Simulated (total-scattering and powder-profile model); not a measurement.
# Lines and peaks in the powder pattern of Sr₂CuP₂O₈

Sr₂CuP₂O₈ in the monoclinic space group C2/m, a = 11.651 Å, b = 5.133 Å, c = 6.679 Å and β = 106.4° (computed by DFT). The scan is simulated, not measured: kinematic lines for neutrons of 2.41 Å (nuclear scattering alone), an instrument's peak width, crystallites of 100 nm, a background and counting noise; each point is the mean of two steps.

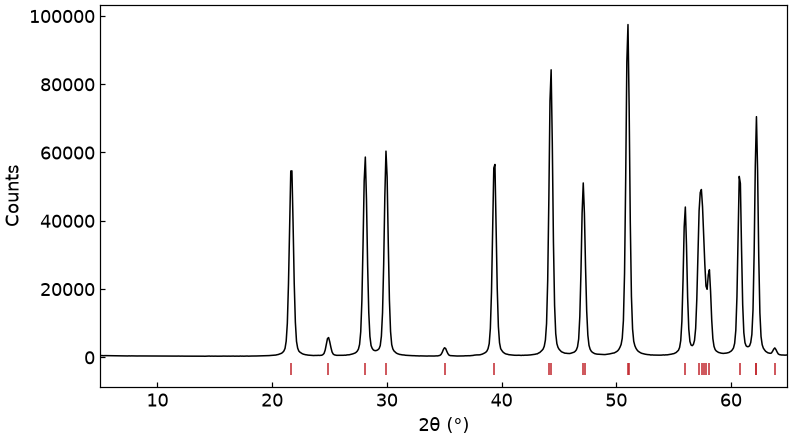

The ticks mark the lines that reach 0.4 % of the strongest. Of the 19 that reach 3 % of the strongest, 14 form maxima of their own and five merge with neighbours. The highest peak, at 51.00°, is (112̄) with d = 2.799 Å.
